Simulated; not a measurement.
# Angle-resolved view of monolayer H-MoSe2, part 2 of 4

Wanted: the bands by layer, the work function or ionisation potential, and valence spectra of monolayer H-MoSe2.

What experiments report for this system:
- Band energy, valence band apex at K against Fermi level: -2.09 eV (ARPES, He I; about one layer on sapphire(001), Se cap removed; 300 K; relative to the Fermi level, so depends on doping, substrate and possible charging). “Large-area epitaxial growth of MoSe2 via an incandescent molybdenum source”, 2015, arxiv:1509.02694.
- Band energy, valence band maximum at K above valence band top at Gamma: 0.39 eV (scanning tunneling spectroscopy; MBE-grown single layer on graphite; 77 K; critical points located with help of numerical tunneling simulations; monolayer on graphite). “Probing critical point energies of transition metal dichalcogenides: surprising indirect gap of single layer SL-WSe2”, 2014, arxiv:1412.8487.
- Band energy, valence band 2 along Gamma-K, upper flat region, depth below VBM: 1.08 eV (ARPES, 70 eV photons; ~0.8 ML film on bilayer graphene/SiC; ARPES from earlier work by some of the same group; 40 K; Flat region of a slightly dispersive band, not a stated high-symmetry point; ARPES from a different measurement than the STS). Quoted in “Observation of giant bandgap renormalization and excitonic effects in a monolayer transition metal dichalcogenide semiconductor”, 2014, arxiv:1404.2331.

DFT, PBEsol, plane-wave PAW, default files, scalar-relativistic.

So far, gap on the k-mesh (eV): step 2 (relaxing the atoms) 1.50.

## (3) Bands by layer

The main run: bands along the zone's path, the projected DOS and the planar potential.

Input file input.yaml:

```yaml
crystal:
  lattice:
    - [3.2920018926, -3.0e-10, 0.0]
    - [-1.6460009461, 2.8509572685, 0.0]
    - [0.0, 0.0, 18.2255359994]
  atoms:
    - { symbol: Se, position: [0.0, 0.0, 0.5905236135] }
    - { symbol: Mo, position: [0.3333333333, 0.6666666667, 0.4999386044] }
    - { symbol: Se, position: [0.0, 0.0, 0.4093604481] }
kpoints:
  mp_grid: { grid: [12, 12, 1] }
scf:
  occupations: { method: fermi_dirac, width: 0.02 }
  n_extra_bands: 8
hamiltonian:
  xc: pbesol
  pseudopotentials: { kind: paw }
output:
  forces: true
  write_potential: true
  volumetric_format: []
  dos:
    projected: true
    de: 0.05
    e_range: [-30, 12]
    method: { smearing: { sigma: 0.12, scheme: gaussian } }
  eigenstates:
    kpoints:
      - [0.33333333, 0.33333333, 0.0]
      - [0.31666667, 0.31666667, 0.0]
      - [0.3, 0.3, 0.0]
      - [0.28333333, 0.28333333, 0.0]
      - [0.26666667, 0.26666667, 0.0]
      - [0.25, 0.25, 0.0]
      # [... 40 more points ...]
      - [0.36666667, 0.26666667, 0.0]
      - [0.35, 0.3, 0.0]
    e_range: [-8.0, 6.0]
    unfold:
      supercell_matrix: [[1, 0, 0], [0, 1, 0], [0, 0, 1]]
      layers:
        axis: 3
        edges: [0.189888, 0.432005, 0.467021, 0.532863, 0.567967, 0.809996]
```

On the command line:

```console
$ dft run input.yaml --threads 4 --pin off --max-ram 11264MiB --backend cpu --events-out ev --progress --plain --runs-dir out
```

Numbers of over 12 decimals in the logs are rounded to 6 here.

Log:

```text
Warning: the atoms were moved onto the symmetric positions of the space group found under crystal.symmetry.tolerance 1.0e-5 (fractional; no operation is sought that the atoms, as they stand in a round, miss by more than twice it, and no atom is moved by as much as it), and the run uses the moved positions. Before a round's move an operation carried an atom to 8.33e-5 Å from where it should land, the largest such dist [...]
[...]
Crystal: 3 atoms, lattice volume = 171.053 Å³
Basis set: ecut = 420 eV, 3397 PW (Γ), exchange–correlation on 48×48×250 points (8 copies of the dense FFT grid, shifted against one another)
Bands: 31, of which v1, the nominal top of the filled ones, is band 23 counted from 1 (22 counted from 0)
Symmetry: 12 space group operations
[...]
k-points: 19 of 144 (time reversal used)
[...]
SCF iter   1: F=—  HF=-15747.986384 eV  |F-HF|=—  |Δ(HF+E_count)|=         —  Δρ=3.29e-3  dr2=6.99e-3  ethr=1.77e-3  ⟨swp⟩=9.3  Hψ=2976  notcnv=0  defer=2
[...]
SCF iter   7: F=-15747.989930 eV  HF=-15747.989930 eV  |F-HF|=2.75e-8  |Δ(HF+E_count)|=   6.13e-8  Δρ=3.55e-6  dr2=9.90e-9  ethr=2.17e-10  ⟨swp⟩=17.8  Hψ=4676  notcnv=0
SCF 1 converged in 7 iterations: F = -15747.989930 eV  dr2 = 9.90e-9
[...]
NSCF: frozen V_eff on 48 k-points
WARN: The output density's exchange-correlation potential varies sharply where the density is thin. Do not read a vacuum level from v_tot or v_xc, or from such a field of the output density. On a cell that repeats whose density bears no net charge and no dipole along the vacuum's axis use v_es (v_loc + v_h of the components); under efield.dipole_correction with no amplitude use v_es + v_field, which holds any externa [...]
SCF converged after 7 iterations
Free energy (F): -15747.989930 eV
[...]
Internal energy: -15747.989930 eV  (E = F + TS)
E sigma→0 (E₀):  -15747.989930 eV
Fermi energy:    1.480253 eV
[...]
--- Forces (eV/Å), atoms counted from 1 ---
  atom   1  Se    -0.00000000     0.00000000     0.05743879
  atom   2  Mo    -0.00000000     0.00000000     0.00000000
  atom   3  Se    -0.00000000     0.00000000    -0.05743879
  max |Σ_I F_I| component: 1.39e-17 eV/Å
--- Band table (eV; the first three rows and the last of 19) ---
  k-point 0: bands = [... 19 lower, -1.0941, -0.4431, -0.4431, 0.4867, 3.6716, 3.6716, 3.9512, 3.9512, ... 4 higher]
  k-point 1: bands = [... 19 lower, -1.3691, -0.6022, -0.2629, 0.4558, 3.3905, 3.5146, 3.8002, 3.8229, ... 4 higher]
  k-point 2: bands = [... 19 lower, -1.0939, -0.9799, -0.2571, 0.2878, 2.8807, 3.1172, 3.4442, 4.1630, ... 4 higher]
  k-point 18: bands = [... 19 lower, -2.6939, -2.2325, -1.3655, 0.7300, 2.2304, 3.3770, 3.9225, 5.2571, ... 4 higher]
```

The job ended after 8.5 s (4 threads of Arm Neoverse V1, shared host; peak memory 0.54 GiB).

This step gave:

```
free energy                                    : -15747.9899 eV
Fermi energy                                   : 1.480 eV
symmetry operations                            : 12
gap on the k-mesh                              : 1.500 eV
zero of energy                                 : valence-band maximum
share of occupied states in no projected shell : 0.0095 of the occupied states in the window
ionisation potential, upper face               : 5.396 eV
ionisation potential, lower face               : 5.396 eV
```

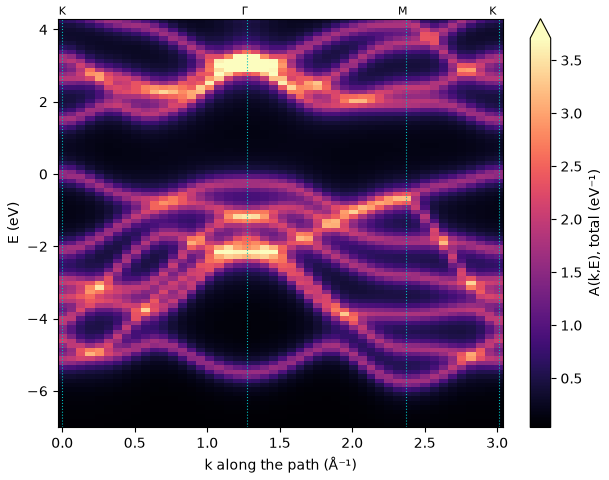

A(k,E), total over k along the path and E. Zero: valence-band maximum.

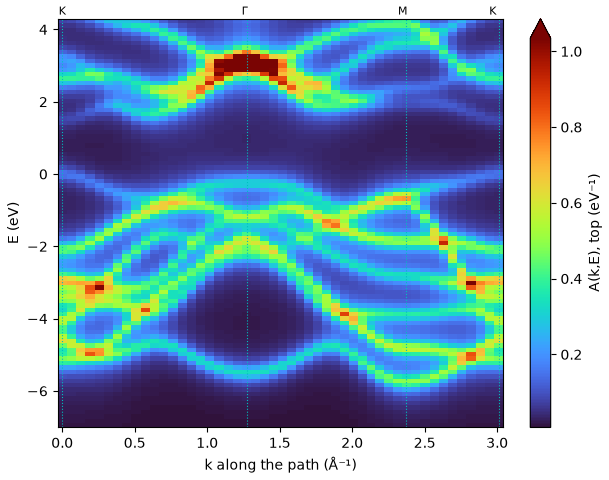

A(k,E), top over k along the path and E. Zero: valence-band maximum.

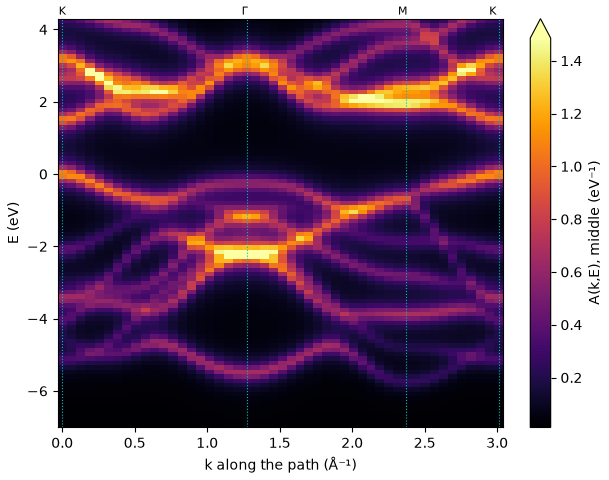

A(k,E), middle over k along the path and E. Zero: valence-band maximum.

Peaks of A(k,E) at the labelled points: for each region the eleven nearest the zero at most, each over 6 % of that point's highest, and the highest may be left out; weight and spread sum the levels within three half widths or 0.3 eV, so near peaks share levels. Peaks of the spectral function, the first 40 of 76 rows:

```csv
point,weight on,E (eV),A (1/eV),weight near the peak,rms spread of levels (eV)
K,total,-5.13,1.882,2,0.274
K,total,-4.59,2.06,3,0.443
K,total,-4.05,2.063,2,0.269
K,total,-3.41,2.105,2,0.231
K,total,-2.97,2.033,2,0.231
K,total,-2.09,1.765,1,0
K,total,0.01,1.672,1,0
K,total,1.51,1.71,1,0
K,total,2.65,1.87,2,0.273
K,total,3.19,1.858,2,0.273
K,top,-5.13,0.472,0.56,0.272
K,top,-4.59,0.63,0.842,0.427
K,top,-4.05,0.583,0.6,0.268
K,top,-3.41,0.54,0.622,0.223
K,top,-2.97,0.729,0.622,0.223
K,top,-2.11,0.459,0.257,0
K,top,-0.01,0.155,0.088,0
K,top,1.51,0.084,0.039,0
K,top,2.65,0.399,0.338,0.252
K,top,3.17,0.221,0.338,0.252
K,middle,-5.13,0.328,0.252,0.245
K,middle,-4.57,0.205,0.433,0.498
K,middle,-4.05,0.379,0.251,0.24
K,middle,-3.43,0.662,0.416,0.13
K,middle,-2.09,0.402,0.229,0
K,middle,0.01,1.161,0.71,0
K,middle,1.51,1.049,0.624,0
K,middle,2.65,0.768,1.023,0.263
K,middle,3.19,1.138,1.023,0.263
Γ,total,-5.49,1.619,1,0
Γ,total,-2.19,3.7,3,0.176
Γ,total,-1.87,2.664,3,0.176
Γ,total,-1.17,3.529,2,0
Γ,total,-0.25,1.824,1,0
Γ,total,2.99,4.438,4,0.14
Γ,total,3.17,4.444,4,0.14
Γ,top,-5.49,0.334,0.207,0
Γ,top,-1.83,0.62,0.506,0.181
Γ,top,-1.17,0.537,0.292,0
Γ,top,-0.25,0.32,0.175,0
```

The DOS has structure finer than the step of the table below, so its rows give means over 2 eV, whole bins alone (the curve runs from -16.1 to 6.13 eV). Peaks (eV: height): total -12.4: 4.51, -3.8: 5.67, 1.9: 5.22, 2.3: 6.06; Se 4p -4.8: 2.69, -3.8: 3.47, -3.1: 2.97, -1.7: 2.74; Mo 4d -0.7: 2.04, 1.9: 3.53, 2.3: 3.76, 4.0: 1.69; Se 4s -12.4: 3.84; Mo 5s -14.0: 0.215, -13.7: 0.215, -3.8: 0.240, 5.8: 0.382.

* holds the states left over by the projection beside any projected weight of its own. Table of DOS by E, zero at the valence-band maximum; means over each step; values in states/eV/cell:

```csv
E (eV),total,Se 4p,Mo 4d,Se 4s,Mo 5s,Mo 5p*
-14,0.538,0.0172,0.0117,0.401,0.104,0.00388
-12,1.46,0.0331,0.148,1.24,0.0315,0.00989
-10,0,0,0,0,0,0
-8,0,0,0,0,0,0
-6,0.643,0.416,0.164,0.0153,0.0393,0.00926
-4,2.49,1.58,0.705,0.0945,0.0622,0.0406
-2,2.65,1.62,0.924,0.0442,0.0113,0.0429
0,1.22,0.490,0.689,0.0111,0.00924,0.0236
2,2.59,0.857,1.57,0.0473,0.0297,0.0824
4,1.44,0.671,0.634,0.0496,0.00371,0.0805
```

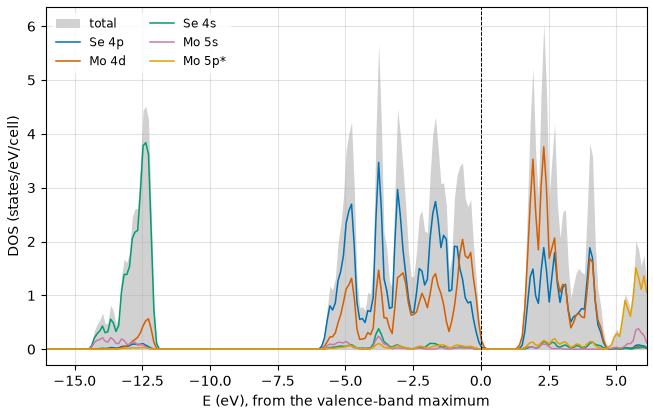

DOS against E.

This run's widths, added to any smearing of the DOS itself: Gaussian 0.6 eV, Lorentzian 0.2 eV plus 0.08 an eV of depth. Table of intensity by binding energy, zero at the valence-band maximum; values in % of the maximum within 13 eV:

```csv
binding energy (eV),21.2 eV,150 eV,1486.7 eV,5414.7 eV,5950 eV
0,34.6,31.5,33.3,11.3,10.2
2,90.7,81.0,90.6,39.8,36.6
4,68.9,66.5,73.7,37.7,35.2
6,16.3,16.0,17.7,9.36,8.76
8,1.90,4.09,3.86,3.28,3.22
10,0.793,8.02,6.75,7.68,7.66
12,-,72.7,59.3,72.2,72.2
14,-,35.8,29.1,36.3,36.3
16,-,5.53,4.55,5.52,5.52
```

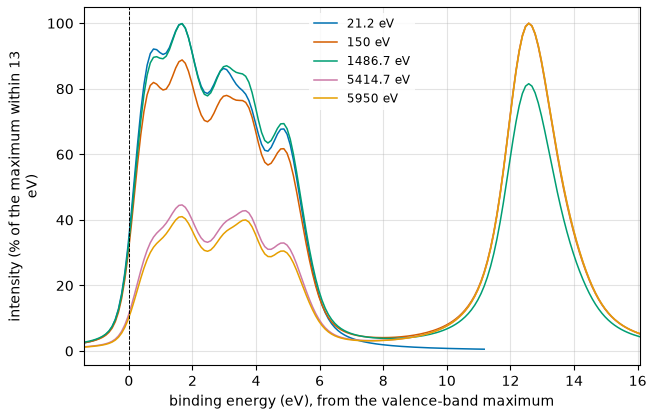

Intensity against binding energy.

Maxima picked by a test of local sharpness, so broad peaks and shoulders can be missing; peaks within 0.45 eV of a curve's cut are left out. Valence peaks, by row:

```csv
photon energy (eV),binding energy (eV),height (% of the maximum within 13 eV),main shell,its share (%)
21.2,4.85,67.93,Se 4p,65.87
21.2,3,86.27,Se 4p,60.93
21.2,1.65,100,Se 4p,62.72
21.2,0.7998,92.24,Mo 4d,50.42
150,12.55,100,Se 4s,93.09
150,4.85,61.87,Se 4p,56.62
150,3.05,78.02,Se 4p,53.08
150,1.65,88.87,Se 4p,55.25
150,0.7998,81.94,Mo 4d,52.56
1487,12.55,81.55,Se 4s,91.5
1487,4.85,69.55,Se 4p,63.6
1487,3.05,87.07,Se 4p,60.06
1487,1.65,100,Se 4p,62
1487,0.8498,89.87,Se 4p,51.97
5415,12.6,100,Se 4s,97.26
5415,4.85,33.03,Se 4p,70.58
5415,3.65,42.87,Se 4p,62.9
5415,1.65,44.64,Se 4p,73.18
5950,12.6,100,Se 4s,97.44
5950,4.85,30.57,Se 4p,70.08
5950,3.65,40.04,Se 4p,61.91
5950,1.65,41.06,Se 4p,73.14
```

From the valence-band maximum. Table of planar mean, electrostatic potential by z:

```csv
z (Å),"planar mean, electrostatic potential (eV)"
0,5.40
1,5.40
2,5.40
3,5.40
4,5.39
5,5.36
6,4.71
7,-3.35
8,-5.24
9,-16.4
10,-5.68
11,-4.18
12,4.04
13,5.33
14,5.39
15,5.40
16,5.40
17,5.40
18,5.40
```

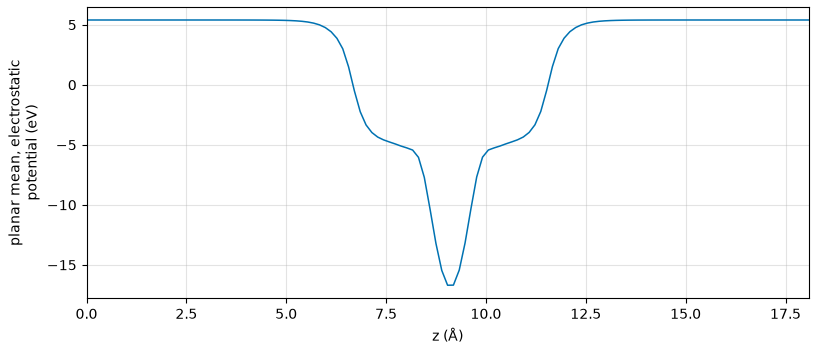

Planar mean, electrostatic potential against z.

The intensity has structure finer than the step of the table below, so its rows give means over 2 eV, whole bins alone (the curve runs from -16.1 to 1.43 eV). Peaks (eV: height): Se K-beta valence -2.4: 100.0; Se K-beta valence, E along x -2.8: 95.3; Se K-beta valence, E along y -2.8: 95.3; Se K-beta valence, E along z -1.8: 116; Se L3-N1 -12.6: 99.9.

Shapes are the site's partial DOS without matrix elements, which overweights lines from ligand s bands. Intensity against emission energy less the core level's binding energy, zero at the valence-band maximum; means over each step; values in % of the unpolarised maximum:

```csv
emission energy less the core level's binding energy (eV),Se K-beta valence,"Se K-beta valence, E along x","Se K-beta valence, E along y","Se K-beta valence, E along z",Se L3-N1,Mo L-beta2
-14,3.77,3.83,3.83,3.65,52.1,6.57
-12,5.27,5.34,5.34,5.11,74.3,10.3
-10,7.41,7.51,7.51,7.20,16.9,6.91
-8,15.4,15.9,15.9,14.4,5.89,10.3
-6,46.1,48.3,48.3,41.6,4.94,32.5
-4,89.2,86.9,86.9,93.7,8.81,72.9
-2,97.0,89.8,89.8,111,6.17,97.1
0,52.2,47.1,47.1,62.3,2.55,67.6
```

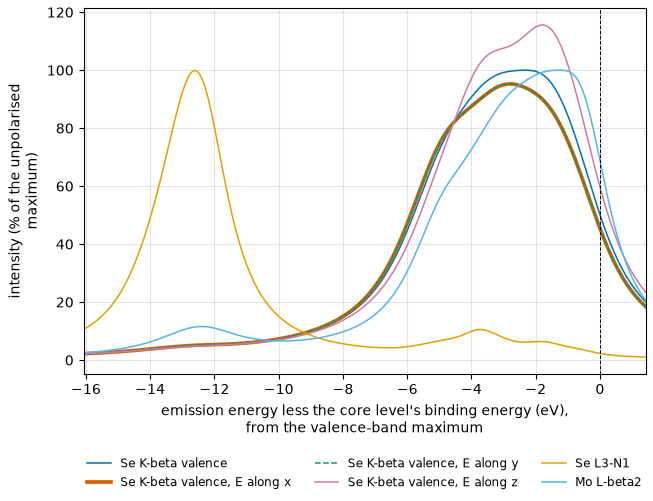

Intensity, plotted against emission energy less the core level's binding energy.

Sums over each group's atoms; left-over states aren't shared out by site. Site centres, by row:

```csv
group,element,shell,occupied states,centre of occupied part (eV),centre up to the window's top (eV)
layer 1,Se,4s,1.803,-11.87,-11
layer 1,Se,4p,4.165,-3.033,-1.398
layer 2,Mo,5s,0.5149,-8.971,-4.327
layer 2,Mo,4d,5.283,-3.012,-0.4037
layer 3,Se,4s,1.803,-11.87,-11
layer 3,Se,4p,4.165,-3.033,-1.398
```

Broadened DOS, unweighted empty DOS against E, zero at the valence-band maximum; read off at these points:

```csv
E (eV),"broadened DOS, unweighted empty DOS (states/eV/cell)"
0.50,8.2e-5
0.75,0.00243
1.00,0.0346
1.25,0.273
1.50,1.13
1.75,2.60
2.00,3.77
2.25,4.19
2.50,3.92
2.75,3.22
3.00,2.46
3.25,1.82
3.50,1.58
3.75,1.88
4.00,2.22
4.25,1.78
4.50,0.881
4.75,0.382
5.00,0.399
5.25,0.682
5.50,1.07
```

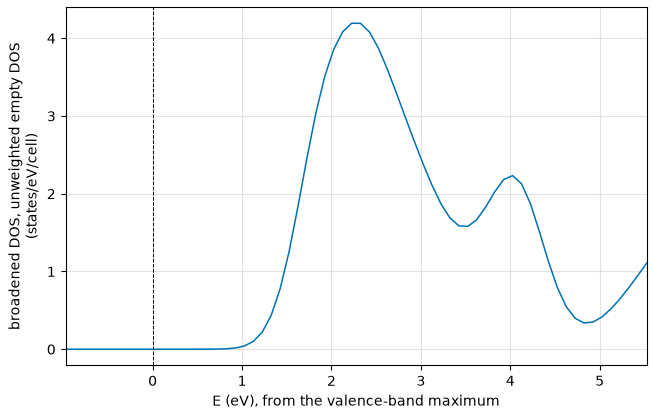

Broadened DOS, unweighted empty DOS against E.

The spectra weight each projected shell by its atomic cross section (Dirac–Hartree–Slater) and angular factor, for linear light with the analyser at 0° from the polarisation. Broadening, on top of any smearing of the DOS itself: a Gaussian of 0.6 eV and a Lorentzian of 0.2 eV plus 0.08 times the binding energy (full widths), Fermi edge at 300 K. Each atom is damped by exp[−depth/(λ cos θ)], θ = 30° from the normal, λ from the universal curve. Curves are cut 10 eV under the photon energy, above any shell that the free atom's threshold puts out of reach, or at the lower edge of the window: 11.2 eV at 21.2 eV, 16.1 eV at 150 eV, 16.1 eV at 1486.7 eV, 16.1 eV at 5414.7 eV and 16.1 eV at 5950 eV. A star in tables and legends marks shells that hold the states left over by the projection (0.9 % of the filled ones), a stand-in for orbitals that the files don't project on. Dipole terms alone, which is rough above 3 keV; no background, satellites or final-state effects.

How the area divides among the shells (%):

```csv
shell,21.2 eV,150 eV,1486.7 eV,5414.7 eV,5950 eV
Se 4s,0.0,39.2,31.5,59.5,61.7
Se 4p,59.4,32.2,40.8,31.2,29.7
Mo 5s,0.0,1.1,0.9,1.9,2.0
Mo 4d,40.5,27.3,26.7,7.3,6.5
```

Cross sections used, in Mb an electron:

```csv
shell,21.2 eV,150 eV,1486.7 eV,5414.7 eV,5950 eV
Se 4s,-,0.040,0.0011,8.1e-5,6.6e-5
Se 4p,2.0,0.021,6.9e-4,2.4e-5,1.9e-5
Mo 5s,0.022,0.0084,2.2e-4,1.8e-5,1.5e-5
Mo 4d,5.0,0.047,8.4e-4,1.1e-5,8.0e-6
```

Regions along c: top from 10.4 to 14.8 Å, middle from 8.5 to 9.7 Å.

States with weight above 0.08 nearest the zero at K of the zone, within the window kept, -5.8 to 4.3 eV (levels that the program groups as degenerate share a row):

```csv
E (eV),"weight, total","weight, top","weight, middle"
-5.14,1.00,0.24,0.18
-4.59,1.00,0.32,0.07
-4.05,1.00,0.28,0.18
-3.42,1.00,0.23,0.38
-2.96,1.00,0.39,0.04
-2.10,1.00,0.26,0.23
0.00,1.00,0.09,0.71
1.50,1.00,0.04,0.62
2.65,1.00,0.23,0.38
3.19,1.00,0.10,0.65
```

States with weight above 0.08 nearest the zero at Γ of the zone, within the window kept, -5.8 to 4.3 eV (levels that the program groups as degenerate share a row):

```csv
E (eV),"weight, total","weight, top","weight, middle"
-5.50,1.00,0.21,0.41
-2.20,2.00,0.19,1.20
-1.82,1.00,0.32,0.08
-1.17,2.00,0.29,0.71
-0.24,1.00,0.17,0.33
2.94,2.00,0.55,0.46
3.22,2.00,0.62,0.56
```

States with weight above 0.08 nearest the zero at M of the zone, within the window kept, -5.8 to 4.3 eV (levels that the program groups as degenerate share a row):

```csv
E (eV),"weight, total","weight, top","weight, middle"
-4.82,1.00,0.34,0.09
-3.88,1.00,0.21,0.41
-2.82,1.00,0.19,0.27
-1.86,1.00,0.29,0.17
-0.71,1.00,0.14,0.44
-0.65,1.00,0.32,0.13
1.95,1.00,0.04,0.82
2.38,1.00,0.08,0.63
3.62,1.00,0.19,0.32
4.17,1.00,0.25,0.34
```

The largest force component on a free atom is 0.057 eV/Å, a little over the usual target of 0.03 eV/Å.

(Continued in part 3 of 4.)

[Logs are printed without paths, hosts, clocks, repeated set-up lines and the standing remarks that a program may print on its own settings, such as how far it seeks lower states.]

[Hosts, paths, dates, database ids (printed as entryN), source tags and the programs' standing remarks are cut or masked in the printed files.]

[Maps of the electrostatic potential energy from the program leave out the sawtooth potential of an applied field or a dipole correction, so their vacuum need not be flat; work functions include it.]
